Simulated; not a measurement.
**HgS (P3_221): band gap by G0W0 on PBE**

Wanted: the gap of HgS (P3_221) with a many-body correction, and the time that it takes.

Calculated with an electronic-structure code; PBE, then G0W0 on it, plane waves, PAW.

## (1) Set-up

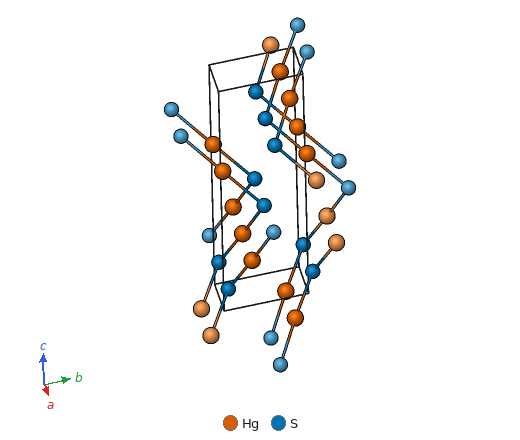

The starting structure, seen slightly off an axis (mercury orange, sulfur blue). 2×1×1 cells are drawn. Some periodic images of atoms are drawn too.

The cell and positions are those that the Materials Project relaxed with its own functionals (PBE, PBE+U or r2SCAN), kept fixed. Spin-orbit coupling is left out unless a step names it. The default PAW set here is soft_2. Its files were made with PBE.

## (2) The PBE band structure

Levels along a band path and on the mesh show where this functional puts the band edges.

This step: DFT, PBE, plane waves, PAW.

Input file input.yaml:

```yaml
crystal:
  lattice:
    - [4.4307081365, 0.0, 0.0]
    - [-2.2153540683, 3.837105803, 0.0]
    - [0.0, 0.0, 9.745591]
  atoms:
    - { symbol: Hg, position: [0.24155, 0.0, 0.66666667] }
    - { symbol: Hg, position: [0.75845, 0.75845, 0.0] }
    - { symbol: Hg, position: [0.0, 0.24155, 0.33333333] }
    - { symbol: S, position: [0.543488, 0.0, 0.16666667] }
    - { symbol: S, position: [0.456512, 0.456512, 0.5] }
    - { symbol: S, position: [0.0, 0.543488, 0.83333333] }
kpoints:
  mp_grid: { grid: [6, 6, 2] }
  band_path:
    path:
      - [[0.0, 0.0, 0.0], [0.5, 0.0, 0.0], [0.33333333, 0.33333333, 0.0], [0.0, 0.0, 0.0], [0.0, 0.0, 0.5], [0.5, 0.0, 0.5], [0.33333333, 0.33333333, 0.5], [0.0, 0.0, 0.5]]
      - [[0.5, 0.0, 0.5], [0.5, 0.0, 0.0]]
      - [[0.33333333, 0.33333333, 0.5], [0.33333333, 0.33333333, 0.0]]
    npoints: 10
hamiltonian:
  xc: pbe
scf:
  occupations: { method: fermi_dirac, width: 0.02 }
  n_extra_bands: 6
output:
  eigenvalues: true
  write_density: true
  write_potential: true
  elf: true
  volumetric_format: npy
```

On the command line:

```console
$ dft run input.yaml --threads 3 --pin off --max-ram 64512MiB --backend cuda --events-out ev --progress --plain --runs-dir out --devices 1 --max-vram 24GiB  # rebuilt from the run's record
```

Numbers of over 12 decimals in the logs are rounded to 6 here.

The program printed:

```text
scf.n_extra_bands = 6 over 39 filled bands (N_el = 78.0): the run solves 45 bands
GPUs: using 1 of 1 available (devices: 1).
Engine: dft, x86_64-unknown-linux-gnu
Pseudopotentials: kind: paw
Pseudopotential: Hg, paw, valence charge 20, recommended cutoff 420 eV (normal), Hg.paw
Pseudopotential: S, paw, valence charge 6, recommended cutoff 420 eV (normal), S.paw
Functional definition: PBE
  parameter kappa = 0.804
  parameter beta = 0.066725
  exchange = pbe_x(kappa = kappa, mu = beta*pi^2/3)
  correlation = pbe_c(beta = beta)
device memory: the entry about to start is reckoned to put 3.4 GiB on a device that reports 68.4 GiB free (of which the cap on the GPU budget leaves the run 24.0 GiB)
GPU FFT provider: cuFFT
GPU libraries: cuBLAS 13.8.2, cuFFT 12.4.0, cuSOLVER 12.3.4
Crystal: 6 atoms, lattice volume = 165.686 Å³
Basis set: ecut = 420 eV, 3267 PW (Γ)
Bands: 45, of which v1, the nominal top of the filled ones, is band 39 counted from 1 (38 counted from 0)
Symmetry: 6 space group operations
Space group: P3221 (ITA 154), of the structure as read, at distance tolerance 5.5e-5 Å
k-points: 14 of 72 (time reversal used)
Non-local potential: Hg, projectors of the file, l = 0: 3, l = 1: 2, l = 2: 2, l = 3: 1
Non-local potential: S, projectors of the file, l = 0: 2, l = 1: 2, l = 2: 2
PAW form: soft (Blöchl's): semilocal exchange-correlation on the pseudo side does not see the compensation charge
PAW one-centre angular grid: Hg, 590 points (default); XC on 64 Gauss nodes
PAW one-centre angular grid: S, 110 points (default); XC on 64 Gauss nodes
Initial density: superposition of atomic densities (neutral atoms: chi_scale 0, normalization atom), corrected by the library's trained network
Initial wavefunctions: pseudopotential atomic-orbital guess
GPU buffer pool allocated for 64800 grid points (all kernels)
GPU transforms: local potential and band sums: pruned to the plane-wave sphere, on 30×30×72
Functional: x = pbe(κ = 0.804, μ = 0.219515), c = pbe(β = 0.066725)
SCF iter   1: F=—  HF=-44147.459222 eV  |F-HF|=—  |Δ(HF+E_count)|=         —  Δρ=1.26e-3  dr2=2.20e-3  ethr=1.77e-3  ⟨swp⟩=7.3  Hψ=2577  notcnv=0
preconditioner: auto → Resta (q_TF=auto, 2.406 Å⁻¹)  ε∞=6.2  [insulator: Δε(μ)=1.702 eV  Ē_g=9.301 eV  σ=0.020 eV  W_gap=1.00  n_scr=36 (ndim 8)  ℏωp=21.2 eV  f_vac=0.078  D(μ)=0.00/eV (n_scr^D=0)  ε∞_Penn≈6.2]
SCF iter   2: F=—  HF=-44147.460185 eV  |F-HF|=—  |Δ(HF+E_count)|=   9.63e-4  Δρ=6.64e-4  dr2=3.81e-4  ethr=2.82e-6  ⟨swp⟩=2.0  Hψ=1165  notcnv=0  defer=16
SCF iter   3: F=—  HF=-44147.461208 eV  |F-HF|=—  |Δ(HF+E_count)|=   1.02e-3  Δρ=1.91e-4  dr2=5.16e-5  ethr=4.89e-7  ⟨swp⟩=2.3  Hψ=900  notcnv=0  defer=16
SCF iter   4: F=—  HF=-44147.461765 eV  |F-HF|=—  |Δ(HF+E_count)|=   5.57e-4  Δρ=4.24e-5  dr2=3.12e-6  ethr=6.61e-8  ⟨swp⟩=2.0  Hψ=974  notcnv=0  defer=16
SCF iter   5: F=—  HF=-44147.461770 eV  |F-HF|=—  |Δ(HF+E_count)|=   4.42e-6  Δρ=1.41e-5  dr2=4.03e-7  ethr=3.99e-9  ⟨swp⟩=2.0  Hψ=985  notcnv=0  defer=16
SCF iter   6: F=-44147.461770 eV  HF=-44147.461770 eV  |F-HF|=2.56e-8  |Δ(HF+E_count)|=   3.85e-7  Δρ=3.83e-6  dr2=3.14e-8  ethr=1.28e-10  ⟨swp⟩=7.1  Hψ=1876  notcnv=0
SCF 1 converged in 6 iterations: F = -44147.461770 eV  dr2 = 3.14e-8
  greatest PAW one-centre occupation: 1.000 electrons in one spin orbital (limit 2), on the Hg atom at site 0 (counted from 0), in its partial waves of l = 0
device memory: the entry about to start is reckoned to put 7.2 GiB on a device that reports 68.4 GiB free (of which the cap on the GPU budget leaves the run 24.0 GiB)
NSCF: frozen V_eff on 93 k-points, pencils in batches of 32, up to order 200
SCF converged after 6 iterations
Free energy (F): -44147.461770 eV
Harris-Foulkes:  -44147.461770 eV  (|F-HF|=2.56e-8)
Internal energy: -44147.461770 eV  (E = F + TS)
E sigma→0 (E₀):  -44147.461770 eV
Fermi energy:    7.346603 eV
--- Per-component energies (eV) ---
  E_band       = -1584.707767
  E_kinetic    = 2124.778520
  E_local      = -10643.180539  (includes V_loc(G=0)·N_el)
  E_nonlocal   = 303.189149
  E_hartree    = 4506.395079
  E_xc         = -949.233842
  E_vxc        = -1044.425660  (∫ρ·V_xc dr)
  E_paw        = -31633.430419  (= ΣΔE_a)
  E_vpaw       = -1337.863198  (= ΣTr[D̂ρ^β])
  E_aug_tail   = 0.002785  (compensation charges beyond the density's cutoff)
  E_ewald      = -7855.982503
  E_smearing   = -0.000000  (= −TS)
  E_closure    = -0.000000  (closes the sum)
  Σ components = -44147.461770   (vs F -44147.461770, Δ=0.00e0)
--- Band table (eV; the first three rows and the last of 14) ---
  k-point 0: bands = [... 35 lower, 5.2782, 6.3829, 6.4735, 6.4735, 8.1823, 9.9375, 9.9375, 11.1694, ... 2 higher]
  k-point 1: bands = [... 35 lower, 5.3499, 6.4197, 6.4852, 6.4852, 8.9604, 8.9604, 9.7233, 11.0331, ... 2 higher]
  k-point 2: bands = [... 35 lower, 5.4353, 5.9977, 6.2245, 6.4198, 8.5454, 10.0499, 10.2839, 10.7930, ... 2 higher]
  k-point 13: bands = [... 35 lower, 4.7753, 5.1984, 5.1984, 5.9864, 9.5588, 9.9224, 9.9224, 11.3951, ... 2 higher]
```

Wall time 3.5 s (1 × NVIDIA H100 80GB HBM3 (shared by 3 runs) with 3 threads of AMD EPYC 7R13 (Zen 3), shared host); peak memory 1 GiB; 4.3 s of CPU time.

Reading the cycles: dr2 is the Hartree energy of the density residual (eV), the measure of convergence; HF is the Harris–Foulkes estimate of the energy, which meets the free energy F at convergence.

Numbers from this step:

| Quantity | Value |
| --- | --- |
| filled bands | 39 |
| gap | 1.681 eV |
| valence top at | k = (0.000, 0.000, 0.300) |
| conduction bottom at | Γ |
| least direct gap | 1.709 eV |

Over mesh and path the gap is 1.681 eV, from k = (0.000, 0.000, 0.300) to k = Γ. The least direct gap found is 1.709 eV, at k = Γ. On the 6×6×2 mesh alone the same run gives 1.697 eV, so that mesh misses an edge of PBE: 1.697 − 1.681 = +0.016 eV.

The electronic bands at the labelled points (eV, zero at the top of the highest nominally filled band):

| point | band 36 | band 37 | band 38 | band 39 | band 40 | band 41 | band 42 | band 43 |
| --- | --- | --- | --- | --- | --- | --- | --- | --- |
| Γ | -1.22 | -0.12 | -0.03 | -0.03 | 1.68 | 3.44 | 3.44 | 4.67 |
| M | -1.57 | -0.75 | -0.53 | -0.40 | 2.26 | 3.13 | 3.29 | 3.55 |
| K | -2.12 | -0.79 | -0.58 | -0.58 | 2.84 | 2.98 | 2.98 | 5.22 |
| Γ | -1.22 | -0.12 | -0.03 | -0.03 | 1.68 | 3.44 | 3.44 | 4.67 |
| A | -1.15 | -0.08 | -0.02 | -0.02 | 2.46 | 2.46 | 3.22 | 4.53 |
| L | -1.47 | -1.37 | -0.46 | -0.45 | 2.35 | 3.05 | 3.33 | 4.01 |
| H | -1.73 | -1.30 | -1.30 | -0.51 | 3.06 | 3.42 | 3.42 | 4.89 |
| A | -1.15 | -0.08 | -0.02 | -0.02 | 2.46 | 2.46 | 3.22 | 4.53 |
| jump to L | -1.47 | -1.37 | -0.46 | -0.45 | 2.35 | 3.05 | 3.33 | 4.01 |
| M | -1.57 | -0.75 | -0.53 | -0.40 | 2.26 | 3.13 | 3.29 | 3.55 |
| jump to H | -1.73 | -1.30 | -1.30 | -0.51 | 3.06 | 3.42 | 3.42 | 4.89 |
| K | -2.12 | -0.79 | -0.58 | -0.58 | 2.84 | 2.98 | 2.98 | 5.22 |

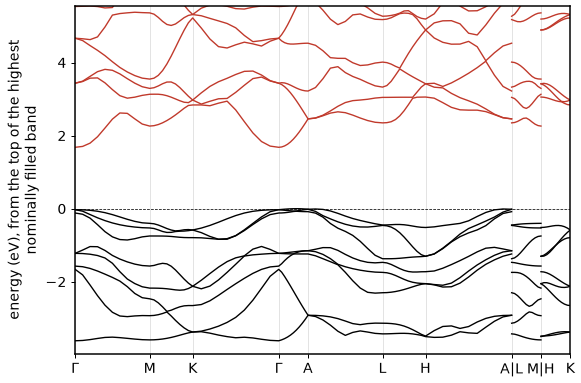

Electronic bands along the path; lines of filled and empty bands in two colours.

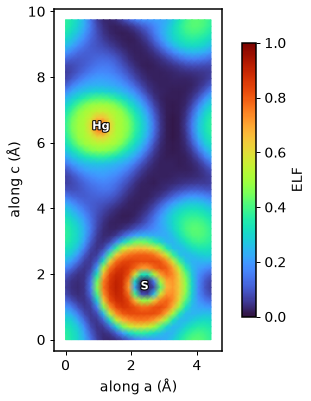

ELF in the ac plane at fractional y = 1.000, with atoms of Hg and S within 0.2 Å of it. It is the smooth field of the valence electrons, not physical close to the nuclei.

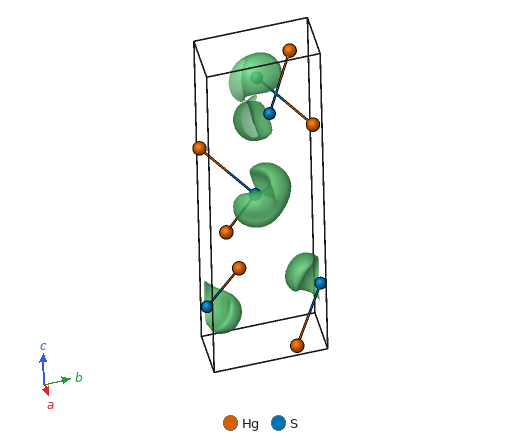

Surface of ELF = 0.85.

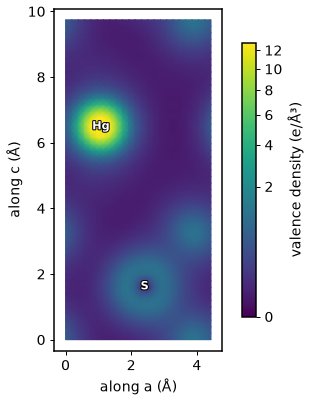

Valence density in the ac plane at fractional y = 1.000, with atoms of Hg and S within 0.2 Å of it. It is the smooth field of the valence electrons, not physical close to the nuclei. The colour scale is stretched toward low values.

## (3) The quasiparticle correction

G0W0 replaces the xc potential by a self-energy built once from the orbitals of the start. Levels are corrected in the window of bands that the input names, at points of the mesh.

This step: G0W0 on PBE, plane waves, PAW.

input.yaml, the sections that differ from step 2:

```yaml
kpoints:
  mp_grid: { grid: [6, 6, 2] }
scf:
  occupations: { method: fixed }
gw:
  n_empty_bands: 985
  ecut_chi: 190.0
  qp_bands: [v2, c2]
  qp_kpoints: band_edges
  screening: { model: contour_deformation }
# crystal, hamiltonian: as in step 2
# output: removed
```

The program printed:

```text
GPUs: using 1 of 1 available (devices: 1).
[...]
GPU FFT provider: cuFFT
GPU libraries: cuBLAS 13.8.2, cuFFT 12.4.0, cuSOLVER 12.3.4
Crystal: 6 atoms, lattice volume = 165.686 Å³
Basis set: ecut = 420 eV, 3267 PW (Γ)
Bands: 47, of which v1, the nominal top of the filled ones, is band 39 counted from 1 (38 counted from 0)
Symmetry: 6 space group operations
[...]
k-points: 14 of 72 (time reversal used)
[...]
GPU buffer pool allocated for 64800 grid points (all kernels)
[...]
SCF iter   1: F=—  HF=-44147.460538 eV  |F-HF|=—  |Δ(HF+E_count)|=         —  Δρ=1.25e-3  dr2=2.07e-3  ethr=1.77e-3  ⟨swp⟩=5.0  Hψ=2412  notcnv=0  defer=76
[...]
SCF iter   6: F=-44147.461770 eV  HF=-44147.461770 eV  |F-HF|=2.42e-8  |Δ(HF+E_count)|=   3.34e-7  Δρ=3.52e-6  dr2=2.54e-8  ethr=1.28e-10  ⟨swp⟩=10.1  Hψ=2487  notcnv=0
SCF 1 converged in 6 iterations: F = -44147.461770 eV  dr2 = 2.54e-8
[...]
NSCF: frozen V_eff on 14 k-points
the band table was solved once the SCF had ended and its energy, with any forces and stress, was formed, with the checks that follow a solve (2529 applications of the Hamiltonian). They found nothing against the state; the energy, forces and stress were not computed again (output.eigenvalues in the input reference)
[...]
G₀W₀ screening: q 1/14
[... further progress lines ...]
SCF converged after 6 iterations
Free energy (F): -44147.461770 eV
[...]
Internal energy: -44147.461770 eV  (E = F + TS)
E sigma→0 (E₀):  -44147.461770 eV
Fermi energy:    6.485242 eV
[...]
--- Band table (eV; the first three rows and the last of 14) ---
  k-point 0: bands = [... 35 lower, 5.2782, 6.3829, 6.4735, 6.4735, 8.1823, 9.9375, 9.9375, 11.1694, ... 4 higher]
  k-point 1: bands = [... 35 lower, 5.3499, 6.4197, 6.4852, 6.4852, 8.9604, 8.9604, 9.7233, 11.0331, ... 4 higher]
  k-point 2: bands = [... 35 lower, 5.4353, 5.9977, 6.2245, 6.4198, 8.5454, 10.0499, 10.2839, 10.7930, ... 4 higher]
  k-point 13: bands = [... 35 lower, 4.7753, 5.1984, 5.1984, 5.9864, 9.5588, 9.9224, 9.9224, 11.3951, ... 4 higher]
--- G₀W₀: contour deformation, 7 samples at zero and on the imaginary axis and 1 off it, 72 q-points, 985 empty bands' worth ---
  eigenvalues of the whole cell's RPA ε∞ on this k-mesh (on a slab, of 1 + 4πα/V) = 5.5315, 5.5315, 7.7121; static W/v taken at q = 0 is 0.155817
  gw.qp_kpoints: band_edges: 14 of 14 stored k-points solved, in 1 pass; an edge of the gap read off the rows below is read off those points alone
    ik  band        ε_KS         Σx   Σc(E_QP)       V_xc       Z   E_QP_lin       E_QP  E_QP is
     0    38      6.4735   -19.8649     2.3265   -16.7529  0.7299     5.6741     5.6881  root
     0    39      6.4735   -19.8649     2.3265   -16.7529  0.7299     5.6741     5.6881  root
     0    40      8.1823   -14.5419    -2.9386   -17.6580  0.7697     8.3601     8.3597  root
     0    41      9.9375    -9.7560    -3.8219   -13.7636  0.7740    10.1238    10.1232  root
     1    38      6.4852   -20.0208     2.3497   -16.8784  0.7301     5.6783     5.6926  root
     1    39      6.4852   -20.0208     2.3497   -16.8784  0.7301     5.6783     5.6926  root
     1    40      8.9604   -13.1450    -3.5189   -16.9192  0.7650     9.2166     9.2157  root
     1    41      8.9604   -13.1450    -3.5189   -16.9192  0.7650     9.2166     9.2157  root
     2    38      6.2245   -19.5243     2.4408   -16.2847  0.7262     5.4096     5.4257  root
     2    39      6.4198   -19.5222     2.3290   -16.4016  0.7289     5.6136     5.6283  root
     2    40      8.5454   -13.0771    -3.3090   -16.5839  0.7693     8.7436     8.7432  root
     2    41     10.0499   -11.5361    -4.1511   -16.0390  0.7544    10.4043    10.4017  root
     3    38      6.1940   -19.0661     2.4584   -15.8122  0.7231     5.3821     5.3985  root
     3    39      6.4192   -19.9514     2.3172   -16.8416  0.7316     5.6122     5.6265  root
     3    40      9.1369   -12.7173    -3.6776   -16.6695  0.7640     9.4126     9.4114  root
     3    41      9.2209   -12.4725    -3.7008   -16.4332  0.7639     9.4819     9.4808  root
     4    38      6.0346   -19.5778     2.4381   -16.3385  0.7267     5.2168     5.2333  root
     4    39      6.2315   -19.3607     2.3503   -16.2056  0.7286     5.4106     5.4267  root
     4    40      9.1385   -11.4533    -3.6752   -15.3973  0.7688     9.4084     9.4074  root
     4    41      9.5354   -11.1875    -3.9037   -15.3592  0.7646     9.8046     9.8034  root
     5    38      6.0068   -18.7735     2.4361   -15.5426  0.7225     5.1949     5.2120  root
     5    39      6.1949   -19.4561     2.3548   -16.3010  0.7288     5.3788     5.3947  root
     5    40      9.0107   -11.9952    -3.6701   -15.9413  0.7699     9.2878     9.2867  root
     5    41      9.4724   -10.6371    -3.8257   -14.7136  0.7687     9.7242     9.7232  root
     6    38      5.9734   -19.6844     2.4284   -16.4585  0.7275     5.1595     5.1759  root
     6    39      6.0999   -19.3404     2.3879   -16.1408  0.7277     5.2713     5.2881  root
     6    40      8.7639    -9.6661    -3.5658   -13.4316  0.7823     8.9640     8.9635  root
     6    41      9.6347   -11.6957    -3.9463   -15.9519  0.7617     9.9463     9.9446  root
     7    38      6.0425   -18.9720     2.3583   -15.8084  0.7264     5.2204     5.2372  root
     7    39      6.0538   -19.0660     2.3500   -15.9268  0.7262     5.2487     5.2646  root
     7    40      8.8512   -11.8393    -3.5696   -15.6648  0.7728     9.1080     9.1071  root
     7    41      9.5492   -11.5375    -3.8051   -15.6578  0.7600     9.8660     9.8644  root
     8    38      5.7631   -19.0247     2.3688   -15.8531  0.7277     4.9426     4.9602  root
     8    39      6.3127   -19.4307     2.3496   -16.2826  0.7284     5.4988     5.5143  root
     8    40      9.2056   -12.2340    -3.7271   -16.2073  0.7641     9.4528     9.4519  root
     8    41      9.6864   -11.2788    -3.9994   -15.6203  0.7599    10.0307    10.0286  root
     9    38      5.9579   -19.0446     2.4115   -15.8264  0.7256     5.1337     5.1512  root
     9    39      6.1690   -19.3264     2.3850   -16.1428  0.7282     5.3544     5.3705  root
     9    40      9.1996   -11.6712    -3.7597   -15.6951  0.7672     9.4649     9.4639  root
     9    41      9.4560   -11.5612    -3.8944   -15.7393  0.7663     9.7410     9.7396  root
[...]
11    38      5.7521   -18.8314     2.4278   -15.6001  0.7241     4.9302     4.9486  root
    11    39      6.0684   -19.2157     2.3093   -16.1020  0.7297     5.2478     5.2640  root
    11    40      9.1729   -11.0181    -3.7511   -15.0249  0.7715     9.4296     9.4286  root
    11    41      9.5809   -11.0417    -3.8723   -15.2173  0.7635     9.8858     9.8843  root
    12    38      5.9176   -19.2966     2.2625   -16.2434  0.7304     5.1116     5.1269  root
    12    39      5.9176   -19.2966     2.2625   -16.2434  0.7304     5.1116     5.1269  root
    12    40      9.3416   -10.1826    -3.9137   -14.3566  0.7776     9.6029     9.6019  root
    12    41      9.4768   -10.2865    -3.9424   -14.5263  0.7699     9.7756     9.7742  root
    13    38      5.1984   -18.0885     2.7049   -14.5832  0.7097     4.3716     4.3980  root
    13    39      5.9864   -18.9958     2.2252   -15.9498  0.7335     5.1487     5.1657  root
    13    40      9.5588   -10.7720    -3.8442   -14.9242  0.7647     9.8683     9.8668  root
    13    41      9.9224   -11.8559    -4.1165   -16.3139  0.7532    10.2663    10.2639  root
```

The job ended after 2.2 min (1 × NVIDIA H100 80GB HBM3 (shared by 3 runs) with 3 threads; peak memory 4 GiB; 4.1 min of CPU time).

Numbers from this step:

* bands summed: 1024
* RPA ε∞ on this mesh (eigenvalues): 5.532, 5.532, 7.712
* plane waves in the screening matrix: 969
* q-points in the mesh: 72
* G0W0 gap over the corrected points: 2.667 eV
* k of the valence top: 0, 0, -0.5
* k of the conduction bottom: 0, 0, 0
* starting gap on the mesh: 1.697 eV
* Z at the valence top: 0.7301
* Z at the conduction bottom: 0.7697
* least direct G0W0 gap over the corrected points: 2.672 eV

Over all 14 irreducible mesh points the G0W0 gap is 2.667 eV, from k = (0.000, 0.000, -0.500) to k = Γ. The PBE gap of this run on the mesh is 1.697 eV. The two states that bound the G0W0 gap lie that far apart at the start, so the correction of the gap is 2.667 − 1.697 = +0.970 eV.

Labels follow the order of the start: v1 is the top filled band, c1 the lowest empty one; levels that stay degenerate share a row, the window can cut a multiplet, doubted levels are not marked in this list, bands outside the window were not corrected, and the list may be a part of the corrected levels. Levels before and after the correction, in eV, zero at the valence-band top of each column:

```
           conduction bottom  valence top
Kohn-Sham               1.70         0.00
     G0W0               2.67         0.00
```

|  | level | occupation | energy (eV) |
| --- | --- | --- | --- |
| Kohn-Sham | Γ v2-v1 | 2 | -0.012 |
| Kohn-Sham | Γ c1 | 0 | 1.697 |
| Kohn-Sham | Γ c2 | 0 | 3.452 |
| Kohn-Sham | (0 0 -0.5) v2-v1 | 2 | 0.000 |
| Kohn-Sham | (0 0 -0.5) c1-c2 | 0 | 2.475 |
| G0W0 | Γ v2-v1 | 2 | -0.004 |
| G0W0 | Γ c1 | 0 | 2.667 |
| G0W0 | Γ c2 | 0 | 4.431 |
| G0W0 | (0 0 -0.5) v2-v1 | 2 | 0.000 |
| G0W0 | (0 0 -0.5) c1-c2 | 0 | 3.523 |

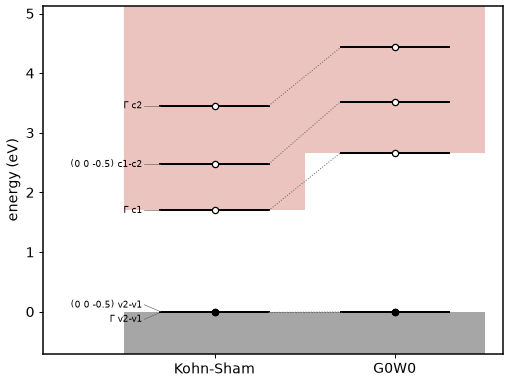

Levels before and after the correction. Shaded: valence and conduction bands. Filled marks are occupied levels, open marks empty ones.

The parts of the quasiparticle energy for the two states that bound the G0W0 gap, in eV on the run's own scale (QP = start + Σx + Σc − Vxc, with Σc at the quasiparticle energy):

| edge | k | band | start | Σx | Σc | Vxc | Z | QP |
| --- | --- | --- | --- | --- | --- | --- | --- | --- |
| valence top | (0.000, 0.000, -0.500) | 38 | 6.485 | −20.021 | 2.350 | −16.878 | 0.730 | 5.693 |
| conduction bottom | Γ | 40 | 8.182 | −14.542 | −2.939 | −17.658 | 0.770 | 8.360 |

(Part 1 of 2 ends here.)

[Paths, hosts, dates, memory and timing lines, banners, echoed tables and standing remarks are left out of the program output.]

[Logs are printed without paths, hosts, clocks, repeated set-up lines and the standing remarks that a program may print on its own settings, such as how far it seeks lower states.]

[Runs of the session that timed out or met a known fault of the program may be left out.]

[Cells called generated may have been cut or substituted from an entry of the Crystallography Open Database or the Materials Project.]

[Hosts, paths, dates, database ids (printed as entryN), source tags and the programs' standing remarks are cut or masked in the printed files.]

[Where an RPA ε∞ is given, it is that of the G0W0 mesh and is not shown converged in it. Names of k-points follow the symmetry that the program found, which can be lower than the space group named. Band edges on a path are those of the sampled points; other points can move an edge, and change direct to indirect where valleys lie close.]

[Hybrid gaps are those of their k-mesh and are not shown converged in it.]
